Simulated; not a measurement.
# LuH2 (Fm-3m): phonon inputs changed

Which inputs matter for the phonons of LuH2 (Fm-3m), and which break the run?

Program: an electronic-structure code. Level of theory: DFT PBEsol, scalar-relativistic, plane waves, norm-conserving pseudopotentials. Results are calculated unless marked as measured.

## Step 1: Set-up

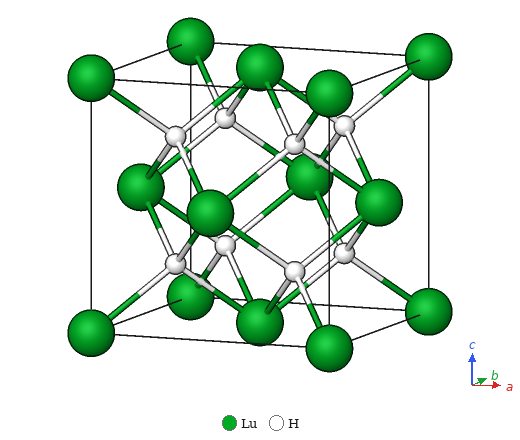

The starting structure, seen slightly off an axis (lutetium green, hydrogen white). This picture shows the conventional cell, with its axes. Some periodic images of atoms are drawn too.

## Step 2: Modes at Γ

The cell comes from relaxations at this level that are not shown. The zone centre is the only wavevector solved here; it holds the modes that light can see, as far as symmetry allows. No field response is asked, since the mesh shows no gap.

File input.yaml:

```yaml
crystal:
  lattice:
    - [0.0, 2.4770976385, 2.4770976385]
    - [2.4770976385, 0.0, 2.4770976385]
    - [2.4770976385, 2.4770976385, 0.0]
  atoms:
    - { symbol: Lu, position: [0.0, 0.0, 0.0] }
    - { symbol: H, position: [0.25, 0.25, 0.25] }
    - { symbol: H, position: [0.75, 0.75, 0.75] }
kpoints:
  mp_grid: { grid: [16, 16, 16] }
hamiltonian:
  xc: pbesol
  pseudopotentials: { kind: nc }
scf:
  occupations: { method: methfessel_paxton, width: 0.15 }
output:
  eigenvalues: true
phonons:
  method: dfpt
```

On the command line:

```bash
> dft run input.yaml --threads 4 --pin off --max-ram 7168MiB --backend cpu --events-out ev --progress --plain --runs-dir out
```

Numbers of over 12 decimals in the logs are rounded to 6 here.

Output:

```text
zone centre: on kpoints.mp_grid the ground state, and the responses unless they are solved on pairs of k-points, stand on 349 of the mesh's 4096 k-points, reduced under 8 symmetry operations, with k and −k counted as one. Each operation leaves every solved displacement unchanged or reverses it
Engine: dft, aarch64-unknown-linux-gnu
Pseudopotentials: kind: nc
Pseudopotential: Lu, nc, valence charge 25, recommended cutoff 1360.569312 eV (normal), Lu.nc.paw (PseudoDojo's, or run here from an input of PseudoDojo's: the run reads no file of this project's for it)
Pseudopotential: H, nc, valence charge 1, recommended cutoff 979.609905 eV (normal), H.nc.paw (PseudoDojo's, or run here from an input of PseudoDojo's: the run reads no file of this project's for it)
Functional definition: PBEsol
  exchange = pbesol_x
  correlation = pbesol_c
Crystal: 3 atoms, lattice volume = 30.399 Å³
Basis set: ecut = 1360.569312 eV, 3479 PW (Γ), exchange–correlation on 90×90×90 points (8 copies of the dense FFT grid, shifted against one another)
Bands: 18, of which v1, the nominal top of the filled ones, is band 14 counted from 1 (13 counted from 0)
Symmetry: 48 space group operations
k-points: 349 of 4096 (irreducible under 8 space group operations, time reversal used)
Non-local potential: Lu, projectors of the file, l = 0: 2, l = 1: 2, l = 2: 2, l = 3: 2
Non-local potential: H, projectors of the file, l = 0: 2, l = 1: 1
Initial density: superposition of atomic densities (chi_scale 0.1, normalization cell, long waves kept (reshape's long-wave potential 0.00 eV rms))
Initial wavefunctions: pseudopotential atomic-orbital guess
Functional: x = pbesol(κ = 0.804, μ = 0.123457), c = pbesol(β = 0.046)
SCF iter   1: F=—  HF=-6740.723618 eV  |F-HF|=—  |Δ(HF+E_count)|=         —  Δρ=8.89e-2  dr2=2.06e0  ethr=3.10e-3  ⟨swp⟩=5.0  Hψ=26056  notcnv=0
preconditioner: auto → Kerker (q_TF=auto, 2.675 Å⁻¹)  [metal: Δε(μ)=0.018 eV  Ē_g=13.388 eV  σ=0.150 eV  W_gap=0.10  n_scr=14 (ndim 8)  ℏωp=33.7 eV  f_vac=0.000  D(μ)=0.66/eV (n_scr^D=0)]
SCF iter   2: F=—  HF=-6740.173923 eV  |F-HF|=—  |Δ(HF+E_count)|=   5.50e-1  S|Δr|=    0.00e0  Δρ=4.16e-2  dr2=5.57e-1  ethr=3.10e-3  ⟨swp⟩=4.0  Hψ=16283  notcnv=0  defer=110
SCF iter   3: F=—  HF=-6739.962728 eV  |F-HF|=—  |Δ(HF+E_count)|=   2.11e-1  S|Δr|=    0.00e0  Δρ=9.16e-3  dr2=2.55e-2  ethr=2.06e-3  ⟨swp⟩=3.0  Hψ=11496  notcnv=0  defer=108
SCF iter   4: F=—  HF=-6739.955351 eV  |F-HF|=—  |Δ(HF+E_count)|=   7.38e-3  S|Δr|=    0.00e0  Δρ=2.78e-3  dr2=1.26e-3  ethr=9.43e-5  ⟨swp⟩=1.5  Hψ=9691  notcnv=0  defer=105
SCF iter   5: F=—  HF=-6739.955611 eV  |F-HF|=—  |Δ(HF+E_count)|=   2.60e-4  S|Δr|=    0.00e0  Δρ=4.48e-4  dr2=5.69e-5  ethr=4.67e-6  ⟨swp⟩=2.0  Hψ=9414  notcnv=0  defer=105
SCF iter   6: F=—  HF=-6739.955623 eV  |F-HF|=—  |Δ(HF+E_count)|=   1.16e-5  S|Δr|=    0.00e0  Δρ=1.54e-4  dr2=5.15e-6  ethr=2.11e-7  ⟨swp⟩=2.1  Hψ=9609  notcnv=0  defer=105
SCF iter   7: F=—  HF=-6739.955638 eV  |F-HF|=—  |Δ(HF+E_count)|=   1.52e-5  S|Δr|=    0.00e0  Δρ=1.98e-5  dr2=8.11e-8  ethr=1.91e-8  ⟨swp⟩=2.0  Hψ=9190  notcnv=0  defer=105
SCF iter   8: F=—  HF=-6739.955807 eV  |F-HF|=—  |Δ(HF+E_count)|=   1.69e-4  S|Δr|=    0.00e0  Δρ=4.75e-6  dr2=3.78e-9  ethr=3.00e-10  ⟨swp⟩=2.1  Hψ=10103  notcnv=0  defer=105
SCF iter   9: F=—  HF=-6739.955807 eV  |F-HF|=—  |Δ(HF+E_count)|=  4.55e-12  S|Δr|=    0.00e0  Δρ=4.73e-7  dr2=3.15e-11  ethr=1.40e-11  ⟨swp⟩=2.1  Hψ=10792  notcnv=0  defer=105
SCF iter  10: F=-6739.955807 eV  HF=-6739.955807 eV  |F-HF|=9.09e-13  |Δ(HF+E_count)|=  1.46e-11  S|Δr|=    0.00e0  Δρ=8.15e-8  dr2=7.52e-13  ethr=1.00e-12  ⟨swp⟩=9.6  Hψ=37938  notcnv=0
SCF 1 converged in 10 iterations: F = -6739.955807 eV  dr2 = 7.52e-13
DFPT response loops at Γ: preconditioner auto → Kerker (q_TF=auto, 2.675 Å⁻¹) (partly filled bands, converged f_vac=0.000); β = 1.00, the filter's whole step (`scf.mixing.beta` (0.50) is not read by the response loops under this deck's `scf.mixing.preconditioner`; to damp them name `kerker` or `kerker_dos`, under which they read `scf.mixing.beta`, and type it under 1.00, their step now; both keys bind the ground state too); Broyden in place of MSR1
SCF converged after 10 iterations
Stability not checked: this state was not tested for a lower state beside it, because cold or Methfessel-Paxton smearing, or corrected tetrahedra, fill the levels in a way that the test cannot read (fill_not_monotonic; see scf.lower_state_search)
Free energy (F): -6739.955807 eV
Harris-Foulkes:  -6739.955807 eV  (|F-HF|=9.09e-13)
Internal energy: -6739.955415 eV  (E = F + TS)
E sigma→0 (E₀):  -6739.955709 eV
Entropy (-TS):   -0.000392 eV (-0.131 meV/atom)
Fermi energy:    14.751933 eV
--- Per-component energies (eV) ---
  E_band       = 38.885266
  E_kinetic    = 4212.978312
  E_local      = -6454.381532  (includes V_loc(G=0)·N_el)
  E_nonlocal   = -1468.519835
  E_hartree    = 2290.835281
  E_xc         = -1023.406189
  E_vxc        = -832.862293  (∫ρ·V_xc dr)
  E_ewald      = -4297.461451
  E_smearing   = -0.000392  (= −TS)
  E_closure    = -0.000000  (closes the sum)
  Σ components = -6739.955807   (vs F -6739.955807, Δ=0.00e0)
--- Band table (eV; the first three rows and the last of 349) ---
  k-point 0: bands = [... 10 lower, 10.1915, 10.1915, 14.4598, 16.1633, 16.1633, 16.1633, 19.1403, 19.1403]
  k-point 1: bands = [... 10 lower, 10.1879, 10.1916, 13.9314, 16.2187, 16.2187, 16.8062, 19.0696, 19.0696]
  k-point 2: bands = [... 10 lower, 10.1780, 10.1919, 13.0977, 16.3626, 16.3626, 17.9598, 18.9138, 18.9138]
  k-point 348: bands = [... 10 lower, 10.1585, 10.4377, 10.4377, 13.6099, 16.5786, 21.0870, 21.5448, 21.5448]
--- Phonons (Γ-DFPT): 2 representative perturbations + reference, on 349 of 4096 k-points (Σ response iterations 7) ---
  k mesh reduced under 8 symmetry operations, with k and −k counted as one. Each operation leaves every solved displacement unchanged or reverses it
  ASR residual: 1.148e-4 → 0.000e0 eV/Å²; symmetrization residual: 1.477e-6 eV/Å²
  ASR residual per site (eV/Å²): 1.15e-4 8.38e-6 8.38e-6
  Γ frequencies (cm⁻¹): 0.00 0.00 0.00 996.20 996.20 996.20 1205.63 1205.63 1205.63
  non-analytic LO–TO correction: not included (Born effective charges unavailable; polar crystals: no LO–TO splitting at Γ)
```

Elapsed: 1.9 min, on 4 threads of Arm Neoverse N1, shared host; peak memory 2.7 GiB; 7.6 min of CPU time.

This step gave:

| Property | Result |
| --- | --- |
| volume per atom | 10.13 Å³ |
| gap on the k-mesh | 0 eV |
| sum-rule residual before enforcement | 1.15e-4 eV/Å² |
| point group | m-3m |
| highest optical mode at the zone centre (no LO-TO term) | 1206 cm⁻¹ |
| lowest optical zone-centre mode | 996.2 cm⁻¹ |

Patterns of degenerate modes are one choice out of their space. Modes at Γ, with each element's share of the kinetic energy:

| mode | frequency (cm⁻¹) | symmetry | Lu % | H % |
| --- | --- | --- | --- | --- |
| 1 | 0.0 | acoustic | 99 | 1 |
| 2 | 0.0 | acoustic | 99 | 1 |
| 3 | 0.0 | acoustic | 99 | 1 |
| 4 | 996.2 | T1u | 1 | 99 |
| 5 | 996.2 | T1u | 1 | 99 |
| 6 | 996.2 | T1u | 1 | 99 |
| 7 | 1205.6 | T2g | 0 | 100 |
| 8 | 1205.6 | T2g | 0 | 100 |
| 9 | 1205.6 | T2g | 0 | 100 |

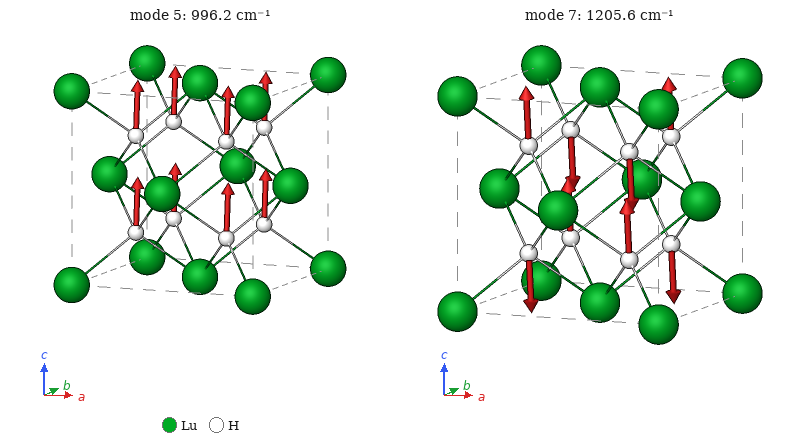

Displacement patterns of modes 5 and 7 at Γ; arrows are exaggerated. Some periodic images of atoms are drawn too.

Before it was imposed, the acoustic sum rule was missed by 1.1e-4 eV/Å². Small misses are needed for a sound result but don't prove that mesh and cutoff are converged. The lowest optical mode is real, 996 cm⁻¹.

## Step 3: Test: a typed displacement of 0.3 Å

The change under test: a typed displacement of 0.3 Å. A short step drowns in force noise and a long one picks up anharmonic terms. Against the base run the input also has finite displacements, to which this key belongs, in place of linear response, in the unit cell and a cap on SCF iterations.

input.yaml: that of step 2 with these lines changed.

```diff
@@ -16,2 +16,3 @@
   occupations: { method: methfessel_paxton, width: 0.15 }
+  max_iter: 100
 output:
@@ -19,2 +20,4 @@
 phonons:
-  method: dfpt
+  method: fd
+  supercell: [1, 1, 1]
+  amplitude: 0.3
```

Output:

```text
Engine: dft, aarch64-unknown-linux-gnu
Pseudopotentials: kind: nc
Pseudopotential: Lu, nc, valence charge 25, recommended cutoff 1360.569312 eV (normal), Lu.nc.paw (PseudoDojo's, or run here from an input of PseudoDojo's: the run reads no file of this project's for it)
Pseudopotential: H, nc, valence charge 1, recommended cutoff 979.609905 eV (normal), H.nc.paw (PseudoDojo's, or run here from an input of PseudoDojo's: the run reads no file of this project's for it)
Functional definition: PBEsol
  exchange = pbesol_x
  correlation = pbesol_c
Crystal: 3 atoms, lattice volume = 30.399 Å³
Basis set: ecut = 1360.569312 eV, 3479 PW (Γ), exchange–correlation on 90×90×90 points (8 copies of the dense FFT grid, shifted against one another)
Bands: 18, of which v1, the nominal top of the filled ones, is band 14 counted from 1 (13 counted from 0)
Symmetry: 48 space group operations
k-points: 145 of 4096
Non-local potential: Lu, projectors of the file, l = 0: 2, l = 1: 2, l = 2: 2, l = 3: 2
Non-local potential: H, projectors of the file, l = 0: 2, l = 1: 1
Initial density: superposition of atomic densities (chi_scale 0.1, normalization cell, long waves kept (reshape's long-wave potential 0.00 eV rms))
Initial wavefunctions: pseudopotential atomic-orbital guess
Functional: x = pbesol(κ = 0.804, μ = 0.123457), c = pbesol(β = 0.046)
SCF iter   1: F=—  HF=-6740.723643 eV  |F-HF|=—  |Δ(HF+E_count)|=         —  Δρ=8.89e-2  dr2=2.06e0  ethr=3.10e-3  ⟨swp⟩=5.0  Hψ=10819  notcnv=0
preconditioner: auto → Kerker (q_TF=auto, 2.675 Å⁻¹)  [metal: Δε(μ)=0.018 eV  Ē_g=13.388 eV  σ=0.150 eV  W_gap=0.10  n_scr=14 (ndim 8)  ℏωp=33.7 eV  f_vac=0.000  D(μ)=0.66/eV (n_scr^D=0)]
SCF iter   2: F=—  HF=-6740.173917 eV  |F-HF|=—  |Δ(HF+E_count)|=   5.50e-1  S|Δr|=    0.00e0  Δρ=4.16e-2  dr2=5.57e-1  ethr=3.10e-3  ⟨swp⟩=4.0  Hψ=6766  notcnv=0  defer=53
SCF iter   3: F=—  HF=-6739.962701 eV  |F-HF|=—  |Δ(HF+E_count)|=   2.11e-1  S|Δr|=    0.00e0  Δρ=9.16e-3  dr2=2.55e-2  ethr=2.06e-3  ⟨swp⟩=3.0  Hψ=4791  notcnv=0  defer=52
SCF iter   4: F=—  HF=-6739.955347 eV  |F-HF|=—  |Δ(HF+E_count)|=   7.35e-3  S|Δr|=    0.00e0  Δρ=2.77e-3  dr2=1.26e-3  ethr=9.43e-5  ⟨swp⟩=1.5  Hψ=4000  notcnv=0  defer=50
SCF iter   5: F=—  HF=-6739.955639 eV  |F-HF|=—  |Δ(HF+E_count)|=   2.91e-4  S|Δr|=    0.00e0  Δρ=4.51e-4  dr2=5.77e-5  ethr=4.68e-6  ⟨swp⟩=2.0  Hψ=3902  notcnv=0  defer=50
SCF iter   6: F=—  HF=-6739.955615 eV  |F-HF|=—  |Δ(HF+E_count)|=   2.42e-5  S|Δr|=    0.00e0  Δρ=1.55e-4  dr2=5.22e-6  ethr=2.14e-7  ⟨swp⟩=2.1  Hψ=3988  notcnv=0  defer=50
SCF iter   7: F=—  HF=-6739.955636 eV  |F-HF|=—  |Δ(HF+E_count)|=   2.16e-5  S|Δr|=    0.00e0  Δρ=1.96e-5  dr2=8.24e-8  ethr=1.93e-8  ⟨swp⟩=2.0  Hψ=3767  notcnv=0  defer=50
SCF iter   8: F=—  HF=-6739.955807 eV  |F-HF|=—  |Δ(HF+E_count)|=   1.71e-4  S|Δr|=    0.00e0  Δρ=4.65e-6  dr2=3.57e-9  ethr=3.05e-10  ⟨swp⟩=2.0  Hψ=4225  notcnv=0  defer=50
SCF iter   9: F=-6739.955807 eV  HF=-6739.955807 eV  |F-HF|=3.64e-12  |Δ(HF+E_count)|=  1.09e-10  S|Δr|=    0.00e0  Δρ=5.36e-7  dr2=3.94e-11  ethr=3.70e-12  ⟨swp⟩=8.8  Hψ=13804  notcnv=0
SCF 1 converged in 9 iterations: F = -6739.955807 eV  dr2 = 3.94e-11
Symmetry: 8 space group operations
k-points: 349 of 4096 (time reversal used)
[...]
SCF 2 converged in 10 iterations: F = -6739.630183 eV  dr2 = 7.55e-12
Symmetry: 4 space group operations
k-points: 621 of 4096 (time reversal used)
```

Wall time 69 s (4 threads); peak memory 1.7 GiB.

The run was cut off at the time limit after its SCF cycle had converged; no result of it is taken.

The program's message: “Warning: RAYON_NUM_THREADS=4 ignor”

The fault put into the input: a displacement far too long.

## Step 4: Test: Gaussian smearing 0.3 eV

The change under test: Gaussian smearing 0.3 eV. Smearing changes how the states near the Fermi level or the gap screen a displacement. Against the base run the input also has a 2×2×2 q mesh.

input.yaml, the sections that differ from step 3:

```yaml
scf:
  occupations: { method: gaussian, width: 0.3 }
phonons:
  method: dfpt
  qmesh: [2, 2, 2]
  temperatures: { t_max: 1000, t_step: 50 }
  qpath:
    path:
      - [[0.0, 0.0, 0.0], [0.5, 0.0, 0.5], [0.625, 0.25, 0.625]]
      - [[0.375, 0.375, 0.75], [0.0, 0.0, 0.0], [0.5, 0.5, 0.5], [0.5, 0.25, 0.75], [0.5, 0.0, 0.5]]
    npoints: 10
# crystal, kpoints, hamiltonian, output: as in step 3
```

Output:

```text
Engine: dft, aarch64-unknown-linux-gnu
Pseudopotentials: kind: nc
Pseudopotential: Lu, nc, valence charge 25, recommended cutoff 1360.569312 eV (normal), Lu.nc.paw (PseudoDojo's, or run here from an input of PseudoDojo's: the run reads no file of this project's for it)
Pseudopotential: H, nc, valence charge 1, recommended cutoff 979.609905 eV (normal), H.nc.paw (PseudoDojo's, or run here from an input of PseudoDojo's: the run reads no file of this project's for it)
Functional definition: PBEsol
  exchange = pbesol_x
  correlation = pbesol_c
Crystal: 3 atoms, lattice volume = 30.399 Å³
Basis set: ecut = 1360.569312 eV, 3479 PW (Γ), exchange–correlation on 90×90×90 points (8 copies of the dense FFT grid, shifted against one another)
Bands: 18, of which v1, the nominal top of the filled ones, is band 14 counted from 1 (13 counted from 0)
Symmetry: 48 space group operations
k-points: 145 of 4096
Non-local potential: Lu, projectors of the file, l = 0: 2, l = 1: 2, l = 2: 2, l = 3: 2
Non-local potential: H, projectors of the file, l = 0: 2, l = 1: 1
Initial density: superposition of atomic densities (chi_scale 0.1, normalization cell, long waves kept (reshape's long-wave potential 0.00 eV rms))
Initial wavefunctions: pseudopotential atomic-orbital guess
Functional: x = pbesol(κ = 0.804, μ = 0.123457), c = pbesol(β = 0.046)
SCF iter   1: F=—  HF=-6740.736749 eV  |F-HF|=—  |Δ(HF+E_count)|=         —  Δρ=8.89e-2  dr2=2.06e0  ethr=3.10e-3  ⟨swp⟩=4.0  Hψ=10573  notcnv=0
preconditioner: auto → Kerker (q_TF=auto, 2.675 Å⁻¹)  [metal: Δε(μ)=0.018 eV  Ē_g=13.388 eV  σ=0.300 eV  W_gap=0.03  n_scr=14 (ndim 8)  ℏωp=33.7 eV  f_vac=0.000  D(μ)=0.57/eV (n_scr^D=0)]
SCF iter   2: F=—  HF=-6740.187006 eV  |F-HF|=—  |Δ(HF+E_count)|=   5.50e-1  Δρ=4.16e-2  dr2=5.57e-1  ethr=3.10e-3  ⟨swp⟩=3.1  Hψ=6273  notcnv=0  defer=26
SCF iter   3: F=—  HF=-6739.975783 eV  |F-HF|=—  |Δ(HF+E_count)|=   2.11e-1  Δρ=9.17e-3  dr2=2.55e-2  ethr=2.06e-3  ⟨swp⟩=1.6  Hψ=3983  notcnv=0  defer=26
SCF iter   4: F=—  HF=-6739.968365 eV  |F-HF|=—  |Δ(HF+E_count)|=   7.42e-3  Δρ=2.78e-3  dr2=1.27e-3  ethr=9.46e-5  ⟨swp⟩=1.5  Hψ=4006  notcnv=0  defer=23
SCF iter   5: F=—  HF=-6739.968683 eV  |F-HF|=—  |Δ(HF+E_count)|=   3.18e-4  Δρ=4.52e-4  dr2=5.87e-5  ethr=4.70e-6  ⟨swp⟩=2.0  Hψ=3918  notcnv=0  defer=23
SCF iter   6: F=—  HF=-6739.968657 eV  |F-HF|=—  |Δ(HF+E_count)|=   2.60e-5  Δρ=1.57e-4  dr2=5.31e-6  ethr=2.17e-7  ⟨swp⟩=2.1  Hψ=4015  notcnv=0  defer=23
SCF iter   7: F=—  HF=-6739.968657 eV  |F-HF|=—  |Δ(HF+E_count)|=   8.26e-7  Δρ=1.97e-5  dr2=8.08e-8  ethr=1.97e-8  ⟨swp⟩=2.0  Hψ=3643  notcnv=0  defer=23
SCF iter   8: F=—  HF=-6739.968836 eV  |F-HF|=—  |Δ(HF+E_count)|=   1.80e-4  Δρ=4.70e-6  dr2=3.46e-9  ethr=2.99e-10  ⟨swp⟩=2.0  Hψ=4275  notcnv=0  defer=23
SCF iter   9: F=—  HF=-6739.968836 eV  |F-HF|=—  |Δ(HF+E_count)|=  2.39e-10  Δρ=5.02e-7  dr2=3.56e-11  ethr=1.28e-11  ⟨swp⟩=2.1  Hψ=4391  notcnv=0  defer=23
SCF iter  10: F=-6739.968836 eV  HF=-6739.968836 eV  |F-HF|=0.00e0  |Δ(HF+E_count)|=  1.46e-11  Δρ=7.54e-8  dr2=6.47e-13  ethr=1.00e-12  ⟨swp⟩=9.0  Hψ=16478  notcnv=0
SCF 1 converged in 10 iterations: F = -6739.968836 eV  dr2 = 6.47e-13
phonons: the bands overlap, so this run is a metal and interpolates without the dipole-dipole term. If the crystal is really an insulator or semiconductor, its LO-TO splitting is missing
NSCF: frozen V_eff on 145 k-points
WARN: eigensolver did not converge in 7 slots of this pass, the one above among them; of largest residual over every band (k=144): 1 band(s) unlocked (lowest unlocked band 17, counted from 0; max residual 2.65e-4 eV among the unlocked bands, 2.65e-4 eV over every band); of lowest unlocked band (k=63): band 17
NSCF: frozen V_eff on 349 k-points
DFPT response loops at q = (0, 0, 0) (fractional): preconditioner auto → Kerker (q_TF=auto, 2.675 Å⁻¹) (partly filled bands, converged f_vac=0.000); β = 1.00, the filter's whole step (`scf.mixing.beta` (0.50) is not read by the response loops under this deck's `scf.mixing.preconditioner`; to damp them name `kerker` or `kerker_dos`, under which they read `scf.mixing.beta`, and type it under 1.00, their step now; both keys bind the ground state too); Broyden in place of MSR1
NSCF: frozen V_eff on 2196 k-points
DFPT response loops at q = (0, 0, -0.5) (fractional): mixed as the last ones told, above
phonons.qmesh, q = [0.0000, 0.0000, -0.5000]: its response loops start from zero, take more passes and end by a threshold: the memory limit or budget leaves too little room for the subspace of the ground state's own states beside the solves, or none could be made (phonons.method)
```

Wall time 5.3 min (4 threads); peak memory 4.8 GiB.

The run was cut off at the time limit after its SCF cycle had converged; no result of it is taken.

The program's message: “Warning: RAYON_NUM_THREADS=4 ignor”

(Part 1 of 2 ends here.)

[Logs are printed without paths, hosts, clocks, repeated set-up lines and the standing remarks that a program may print on its own settings, such as how far it seeks lower states.]

[Hosts, paths, dates, database ids (printed as entryN), source tags and the programs' standing remarks are cut or masked in the printed files.]
